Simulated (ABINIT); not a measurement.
## Beyond one shot: BN (P6_3/mmc)

Aim: iterate the self-energy on BN (P6_3/mmc) and follow the gap from cycle to cycle.

Program: ABINIT 10.8.3. Level of theory: PBE and many-body steps on it, plane waves. Results are calculated unless marked as measured.

The database entry behind the starting cell differs from later determinations by our own check (about 0.3 % short, minor phase), so it need not match the best structure at ambient conditions.

## Step 1: The starting structure

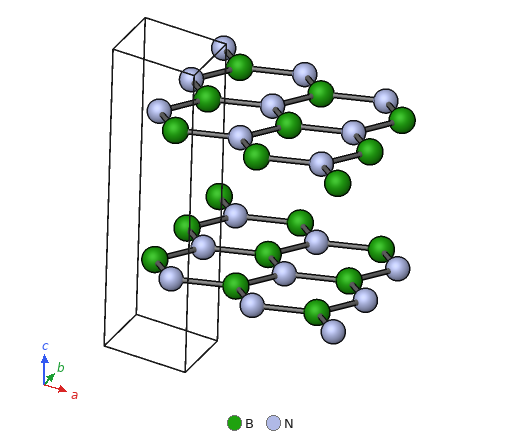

Start, viewed slightly off an axis; boron green, nitrogen light blue. 3×3×1 cells are drawn.

The cell and positions come from the Crystallography Open Database and are kept as given unless a step says otherwise.

## Step 2: Empty states on the mesh, 3×3×2 mesh, 26 bands

This step: ABINIT 10.8.3; DFT, PBE, plane waves, norm-conserving pseudopotentials.

The sums over transitions need many empty states on a uniform mesh; this step solves for them.

File run.abi:

```
acell 3*1.0 Angstrom
rprim 
  2.498240000029 -0.000000000007 0.000000000000
  -1.249120000009 2.163539304779 0.000000000000
  0.000000000000 0.000000000000 6.635700000000
ntypat 2
znucl 5 7
natom 4
typat 1 1 2 2
xred 
  0.333333333333 0.666666666667 0.250000000000
  0.666666666667 0.333333333333 0.750000000000
  0.333333333333 0.666666666667 0.750000000000
  0.666666666667 0.333333333333 0.250000000000
pp_dirpath "pseudos"
pseudos "B.upf, N.upf"
ecut 36
ngkpt 3 3 2
nshiftk 1
shiftk 0 0 0
kptopt 1
chksymbreak 0
iscf -2
irdden 1
istwfk *1
nband 26
nbdbuf 4
tolwfr 1e-09
nstep 60
prtvol 0
indata_prefix "in"
outdata_prefix "out"
tmpdata_prefix "tmp"
```

Command:

```sh
$ OMP_NUM_THREADS=1 mpirun -n 4 abinit run.abi > log
```

Numbers of over 12 decimals in the logs are rounded to 6 here.

The program printed:

```text
.Version 10.8.3 of ABINIT. v10.8.2 released Aug 2026.

 Symmetries : space group P6_3/m m c (#194); Bravais hP (primitive hexag.)
[... echo of the input left out ...]
== DATASET  1 ==================================================================
-   mpi_nproc: 4, omp_nthreads: 1 (-1 if OMP is not activated)

--- !DatasetInfo
iteration_state: {dtset: 1, }
dimensions: {natom: 4, nkpt: 6, mband: 26, nsppol: 1, nspinor: 1, nspden: 1, mpw: 2505, }
cutoff_energies: {ecut:  36.0, pawecutdg:  -1.0, }
[...]
0.29934    0.48429    0.53462    0.53462    0.53915    0.53915    0.55934    0.58554
   0.65534    0.71796    0.92530    1.03603    1.06734    1.15432    1.15432    1.17149
   1.25715    1.25717
 prteigrs : prtvol=0 or 1, do not print more k-points.

== END DATASET(S) ==============================================================
================================================================================

 -outvars: echo values of variables after computation  --------
            nband          26
             nkpt           6
          spgroup         194
 [... the other variables as echoed above ...]

 Calculation completed.
```

Elapsed: 4.1 s, on 4 MPI ranks of Arm Neoverse V1, shared host; peak memory 0.24 GiB; 16 s of CPU time.

Numbers from this step:

| Item | Value |
| --- | --- |
| gap | 4.687 eV |
| k of the valence top | 0.3333, 0.3333, 0.5 |
| k of the conduction bottom | 0.3333, 0.3333, 0.5 |
| least direct gap | 4.687 eV |
| k points computed | 6 |
| lowest point of the top converged band, above the valence top | 21.49 eV |

On this mesh the gap is 4.687 eV.

The density comes from a self-consistent run that is not shown.

## Step 3: Screening, 3×3×2 mesh, 22 bands, screening to 87.1 eV

The RPA dielectric matrix is built and inverted for each q.

This step: RPA screening on PBE, plane waves, norm-conserving pseudopotentials.

run.abi: that of step 2 with these lines changed.

```diff
@@ -22,10 +22,11 @@
 chksymbreak 0
-iscf -2
-irdden 1
 istwfk *1
-nband 26
-nbdbuf 4
-tolwfr 1e-09
-nstep 60
-prtvol 0
+occopt 1
+irdwfk 1
+optdriver 3
+nband 22
+ecuteps 3.2
+inclvkb 2
+awtr 1
+symchi 1
 indata_prefix "in"
```

The program printed:

```text
.Version 10.8.3 of ABINIT. v10.8.2 released Aug 2026.

 Symmetries : space group P6_3/m m c (#194); Bravais hP (primitive hexag.)
[... echo of the input left out ...]
== DATASET  1 ==================================================================
-   mpi_nproc: 4, omp_nthreads: 1 (-1 if OMP is not activated)

--- !DatasetInfo
iteration_state: {dtset: 1, }
dimensions: {natom: 4, nkpt: 6, mband: 22, nsppol: 1, nspinor: 1, nspden: 1, mpw: 2505, }
cutoff_energies: {ecut:  36.0, pawecutdg:  -1.0, }
electrons: {nelect:   1.60000000E+01, charge:   0.00000000E+00, occopt:   1.00000000E+00, tsmear:   1.00000000E-02, }

 SCREENING: Calculation of the susceptibility and dielectric matrices

 Based on a program developped by R.W. Godby, V. Olevano, G. Onida, and L. Reining.
 Incorporated in ABINIT by V. Olevano, G.-M. Rignanese, and M. Torrent.
.Using double precision arithmetic ; gwpc =  8

[... cell and pseudopotentials left out ...]
--------------------------------------------------------------------------------

 ==== K-mesh for the wavefunctions ====
 Number of points in the irreducible wedge :     6
[... list of points left out ...]
 Together with 24 symmetry operations and time-reversal symmetry
 yields    18 points in the full Brillouin Zone.

 ==== Q-mesh for the screening function ====
 Number of points in the irreducible wedge :     6
[... list of points left out ...]
 Together with 24 symmetry operations and time-reversal symmetry
 yields    18 points in the full Brillouin Zone.

 setmesh: FFT mesh size selected  =    20x   20x   48
          total number of points  =        19200

 vcoul_init : cutoff-mode = AUXILIARY_FUNCTION
 q-points for optical limit:   1
     1)      0.000010    0.000020    0.000030

- screening: taking advantage of time-reversal symmetry
- Maximum band index for partially occupied states nbvw = 8
- Remaining bands to be divided among processors   nbcw = 14
- Number of bands treated by each node ~3

 Number of electrons calculated from density =   16.0000; Expected =   16.0000
 average of density, n =  0.066106
 r_s =    1.5342
 omega_plasma =   24.8013 [eV]

 calculating chi0 at frequencies [eV] :
  1    0.000000E+00    0.000000E+00
  2    0.000000E+00    2.480130E+01

--------------------------------------------------------------------------------
  q-point number  1        q = ( 0.000000, 0.000000, 0.000000) [r.l.u.]
--------------------------------------------------------------------------------
[... chi0 elements left out ...]
 For q-point:  0.000010 0.000020 0.000030
  dielectric constant =   4.7710
  dielectric constant without local fields =   5.0264

  Average fulfillment of the sum rule on Im[epsilon] for q-point    1 :     37.77  [%]
[... wings left out ...]
  q-point number  2        q = ( 0.333333, 0.000000, 0.000000) [r.l.u.]
--------------------------------------------------------------------------------
[... chi0 elements left out ...]
  Average fulfillment of the sum rule on Im[epsilon] for q-point    2 :     45.06  [%]

 [... 4 further q-points ...]
```

Elapsed: 2.9 s, on 4 MPI ranks; peak memory 0.1 GiB; 11 s of CPU time.

Numbers from this step:

| Quantity | Value |
| --- | --- |
| ε∞ with local fields, on this mesh, along the program's q direction | 4.771 |
| the same without local fields | 5.026 |
| plasma frequency | 24.80 eV |
| plane waves in the screening matrix | 65 |

Local fields lower ε∞ by 5 %. On a Γ-centred mesh this coarse the value itself is usually too large, while a short band sum pulls it down.

## Step 4: G0W0

The self-energy is evaluated for the states that the input lists, and the levels follow from it, in one-shot runs by the linearised quasiparticle equation.

This step: G0W0 on PBE, plane waves, norm-conserving pseudopotentials.

run.abi: that of step 3 with these lines changed.

```diff
@@ -25,8 +25,17 @@
 irdwfk 1
-optdriver 3
+optdriver 4
 nband 22
+gwcalctyp 0
+ecutsigx 36
+symsigma 1
+nkptgw 2
+kptgw 
+  0.3333333333 0.3333333333 0.5000000000
+  0.0000000000 0.0000000000 0.0000000000
+bdgw 
+  7 10
+  7 10
 ecuteps 3.2
-inclvkb 2
-awtr 1
-symchi 1
+irdscr 1
+ppmodel 1
 indata_prefix "in"
```

The program printed:

```text
.Version 10.8.3 of ABINIT. v10.8.2 released Aug 2026.

 Symmetries : space group P6_3/m m c (#194); Bravais hP (primitive hexag.)
[... echo of the input left out ...]
== DATASET  1 ==================================================================
-   mpi_nproc: 4, omp_nthreads: 1 (-1 if OMP is not activated)

--- !DatasetInfo
iteration_state: {dtset: 1, }
dimensions: {natom: 4, nkpt: 6, mband: 22, nsppol: 1, nspinor: 1, nspden: 1, mpw: 2505, }
cutoff_energies: {ecut:  36.0, pawecutdg:  -1.0, }
electrons: {nelect:   1.60000000E+01, charge:   0.00000000E+00, occopt:   1.00000000E+00, tsmear:   1.00000000E-02, }

 SIGMA: Calculation of the GW corrections

 Based on a program developped by R.W. Godby, V. Olevano, G. Onida, and L. Reining.
 Incorporated in ABINIT by V. Olevano, G.-M. Rignanese, and M. Torrent.
.Using double precision arithmetic ; gwpc =  8

[... cell and pseudopotentials left out ...]
--------------------------------------------------------------------------------

 ==== K-mesh for the wavefunctions ====
 Number of points in the irreducible wedge :     6
[... list of points left out ...]
 Together with 24 symmetry operations and time-reversal symmetry
 yields    18 points in the full Brillouin Zone.

 ==== Q-mesh for screening function ====
 Number of points in the irreducible wedge :     6
[... list of points left out ...]
 Together with 24 symmetry operations and time-reversal symmetry
 yields    18 points in the full Brillouin Zone.

 vcoul_init : cutoff-mode = AUXILIARY_FUNCTION
 q-points for optical limit:   1
     1)      0.000010    0.000020    0.000030
 setmesh: FFT mesh size selected  =    24x   24x   72
          total number of points  =        41472

 Number of electrons calculated from density =   16.0000; Expected =   16.0000
 average of density, n =  0.066106
 r_s =    1.5342
 omega_plasma =   24.8013 [eV]

 === KS Band Gaps ===
  >>>> For spin  1
   Minimum direct gap =   4.6865 [eV], located at k-point      :   0.3333  0.3333  0.5000
   Fundamental gap    =   4.6865 [eV], Top of valence bands at :   0.3333  0.3333  0.5000
                                       Bottom of conduction at :   0.3333  0.3333  0.5000
 SIGMA fundamental parameters:
 PLASMON POLE MODEL  1
 number of plane-waves for SigmaX                 2481
 number of plane-waves for SigmaC and W             65
 number of plane-waves for wavefunctions          2481
 number of bands                                    22
 number of independent spin polarizations            1
 number of spinorial components                      1
 number of k-points in IBZ                           6
 number of q-points in IBZ                           6
 number of symmetry operations                      24
 number of k-points in BZ                           18
 number of q-points in BZ                           18
 number of frequencies for dSigma/dE                 9
 frequency step for dSigma/dE [eV]                0.25
 number of omega for Sigma on real axis              0
 max omega for Sigma on real axis  [eV]           0.00
 zcut for avoiding poles [eV]                     0.10

 EPSILON^-1 parameters (SCR file):
 dimension of the eps^-1 matrix on file             65
 dimension of the eps^-1 matrix used                65
 number of plane-waves for wavefunctions          2481
 number of bands                                    22
 number of q-points in IBZ                           6
 number of frequencies                               2
 number of real frequencies                          1
 number of imag frequencies                          1

 matrix elements of self-energy operator (all in [eV])

 Perturbative Calculation

--- !SelfEnergy_ee
iteration_state: {dtset: 1, }
kpoint     : [   0.333,    0.333,    0.500, ]
spin       : 1
KS_gap     :    4.686
QP_gap     :    6.408
Delta_QP_KS:    1.722
data: !SigmaeeData |
     Band     E0 <VxcDFT>   SigX SigC(E0)      Z dSigC/dE  Sig(E)    E-E0       E
        7   2.846 -16.653 -19.445   3.216   0.822  -0.216 -16.305   0.349   3.195
        8   2.846 -16.653 -19.445   3.216   0.822  -0.216 -16.305   0.349   3.195
        9   7.533 -10.898  -5.334  -3.118   0.847  -0.181  -8.827   2.070   9.603
       10   7.533 -10.898  -5.334  -3.118   0.847  -0.181  -8.827   2.070   9.603

--- !SelfEnergy_ee
iteration_state: {dtset: 1, }
kpoint     : [   0.000,    0.000,    0.000, ]
spin       : 1
KS_gap     :    6.597
QP_gap     :    7.464
Delta_QP_KS:    0.867
data: !SigmaeeData |
     Band     E0 <VxcDFT>   SigX SigC(E0)      Z dSigC/dE  Sig(E)    E-E0       E
        7   1.549 -18.475 -22.332   4.107   0.824  -0.213 -18.269   0.206   1.755
        8   1.549 -18.475 -22.332   4.107   0.824  -0.213 -18.269   0.206   1.755
        9   8.146  -8.633  -4.490  -2.907   0.868  -0.151  -7.560   1.073   9.219
       10  13.178 -13.714  -7.123  -3.460   0.821  -0.218 -11.145   2.570  15.748

== END DATASET(S) ==============================================================
================================================================================

 -outvars: echo values of variables after computation  --------
           etotal      0.0000000000E+00
            nband          22
             nkpt           6
          spgroup         194
 [... the other variables as echoed above ...]

 Calculation completed.
```

The job ended after 2.6 s (4 MPI ranks; peak memory 0.1 GiB; 10 s of CPU time).

Numbers from this step:

- G0W0 gap on the points computed: 6.024 eV
- starting gap on the mesh: 4.687 eV
- k of the valence top: 0.3333, 0.3333, 0.5
- k of the conduction bottom: 0, 0, 0
- Z at the valence top: 0.822
- Z at the conduction bottom: 0.868
- least direct G0W0 gap on the computed points: 6.408 eV

The gap on the mesh goes from 4.69 eV to 6.02 eV, a correction of +1.34 eV.

## Step 5: QSGW, cycle 1

This step: QSGW on PBE, plane waves, norm-conserving pseudopotentials.

run.abi: that of step 4 with these lines changed.

```diff
@@ -27,12 +27,20 @@
 nband 22
-gwcalctyp 0
+gwcalctyp 28
 ecutsigx 36
-symsigma 1
-nkptgw 2
+symsigma 0
+nkptgw 6
 kptgw 
+  0.0000000000 0.0000000000 0.0000000000
+  0.3333333333 0.0000000000 0.0000000000
+  0.3333333333 0.3333333333 0.0000000000
+  0.0000000000 0.0000000000 0.5000000000
+  0.3333333333 0.0000000000 0.5000000000
   0.3333333333 0.3333333333 0.5000000000
-  0.0000000000 0.0000000000 0.0000000000
 bdgw 
-  7 10
-  7 10
+  1 14
+  1 14
+  1 14
+  1 14
+  1 14
+  1 14
 ecuteps 3.2
```

The program printed:

```text
.Version 10.8.3 of ABINIT. v10.8.2 released Aug 2026.

 Symmetries : space group P6_3/m m c (#194); Bravais hP (primitive hexag.)
[... echo of the input left out ...]
== DATASET  1 ==================================================================
-   mpi_nproc: 4, omp_nthreads: 1 (-1 if OMP is not activated)

--- !DatasetInfo
iteration_state: {dtset: 1, }
dimensions: {natom: 4, nkpt: 6, mband: 22, nsppol: 1, nspinor: 1, nspden: 1, mpw: 2505, }
cutoff_energies: {ecut:  36.0, pawecutdg:  -1.0, }
electrons: {nelect:   1.60000000E+01, charge:   0.00000000E+00, occopt:   1.00000000E+00, tsmear:   1.00000000E-02, }

 SIGMA: Calculation of the GW corrections

 Based on a program developped by R.W. Godby, V. Olevano, G. Onida, and L. Reining.
 Incorporated in ABINIT by V. Olevano, G.-M. Rignanese, and M. Torrent.
.Using double precision arithmetic ; gwpc =  8

[... cell and pseudopotentials left out ...]
--------------------------------------------------------------------------------

 ==== K-mesh for the wavefunctions ====
 Number of points in the irreducible wedge :     6
[... list of points left out ...]
 Together with 24 symmetry operations and time-reversal symmetry
 yields    18 points in the full Brillouin Zone.

 ==== Q-mesh for screening function ====
 Number of points in the irreducible wedge :     6
[... list of points left out ...]
 Together with 24 symmetry operations and time-reversal symmetry
 yields    18 points in the full Brillouin Zone.

 vcoul_init : cutoff-mode = AUXILIARY_FUNCTION
 q-points for optical limit:   1
     1)      0.000010    0.000020    0.000030
 setmesh: FFT mesh size selected  =    24x   24x   72
          total number of points  =        41472

 Number of electrons calculated from density =   16.0000; Expected =   16.0000
[...]
data: !SigmaeeData |
     Band     E_DFT   <VxcDFT>   E(N-1)  <Hhartree>   SigX  SigC[E(N-1)]    Z     dSigC/dE  Sig[E(N)]  DeltaE  E(N)_pert E(N)_diago
[...]
--- !SelfEnergy_ee
iteration_state: {dtset: 1, }
kpoint     : [   0.333,    0.333,    0.500, ]
spin       : 1
KS_gap     :    4.686
QP_gap     :    6.707
Delta_QP_KS:    2.020
data: !SigmaeeData |
     Band     E_DFT   <VxcDFT>   E(N-1)  <Hhartree>   SigX  SigC[E(N-1)]    Z     dSigC/dE  Sig[E(N)]  DeltaE  E(N)_pert E(N)_diago
[...]
13    16.822   -13.021    16.822    29.842    -5.943    -3.927     1.000     0.000    -9.869     3.151    19.973    19.997
       14    16.822   -13.021    16.822    29.842    -5.943    -3.926     1.000     0.000    -9.869     3.152    19.973    19.998

 New Fermi energy :        2.323756E-01 Ha ,    6.323262E+00 eV
 New Exchange energy :    -6.482787E+00 Ha ,   -1.764056E+02 eV

 === QP Band Gaps ===
  >>>> For spin  1
   Minimum direct gap =   6.7128 [eV], located at k-point      :   0.3333  0.3333  0.5000
   Fundamental gap    =   6.1172 [eV], Top of valence bands at :   0.3333  0.3333  0.5000
                                       Bottom of conduction at :   0.0000  0.0000  0.0000

 writing QP data on file : out_QPS

 Convergence of QP corrections
 >>>>> For spin  1 <<<<<
.  kptgw no:  1; Maximum DeltaE = (   4.133  -0.000) for band index: 13
.  kptgw no:  2; Maximum DeltaE = (   3.273   0.000) for band index: 10
.  kptgw no:  3; Maximum DeltaE = (   2.753  -0.014) for band index: 12
.  kptgw no:  4; Maximum DeltaE = (   4.105  -0.000) for band index: 12
.  kptgw no:  5; Maximum DeltaE = (   2.882   0.000) for band index: 12
.  kptgw no:  6; Maximum DeltaE = (   3.152   0.001) for band index: 14

== END DATASET(S) ==============================================================
================================================================================

 -outvars: echo values of variables after computation  --------
           etotal      0.0000000000E+00
            nband          22
             nkpt           6
          spgroup         194
 [... the other variables as echoed above ...]

 Calculation completed.
```

Wall time 7.2 s (4 MPI ranks); peak memory 0.56 GiB.

Numbers from this step:

```yaml
quasiparticle_gap_on_the_mesh: 6.117 eV
gap_of_the_density_functional_on_the_mesh: 4.687 eV
k_of_the_valence_top: 0.3333, 0.3333, 0.5
k_of_the_conduction_bottom: 0, 0, 0
z_at_the_valence_top: 1
z_at_the_conduction_bottom: 1
least_direct_quasiparticle_gap_on_the_computed_points: 6.712 eV
```

Against G0W0 in ABINIT (3×3×2 mesh, 22 bands, screening to 87.1 eV, Godby-Needs plasmon pole), the gap moves by +0.093 eV.

(Part 1 of 3 ends here.)

[Paths, hosts, dates, memory and timing lines, banners, echoed tables and standing remarks are left out of the program output.]

[Logs are printed without paths, hosts, clocks, repeated set-up lines and the standing remarks that a program may print on its own settings, such as how far it seeks lower states.]

[Runs of the session that timed out or met a known fault of the program may be left out.]

[Hosts, paths, dates, database ids (printed as entryN), source tags and the programs' standing remarks are cut or masked in the printed files.]

[G0W0 gaps are taken among the corrected bands and points alone; a level outside them can change the order at an edge.]

[Where the unnamed code stands beside ABINIT at settings called matched, ABINIT's density can come from a denser mesh and the files from another edition; pairs whose starting gaps differed by over 0.03 eV were left out, so agreement reads better than it is.]
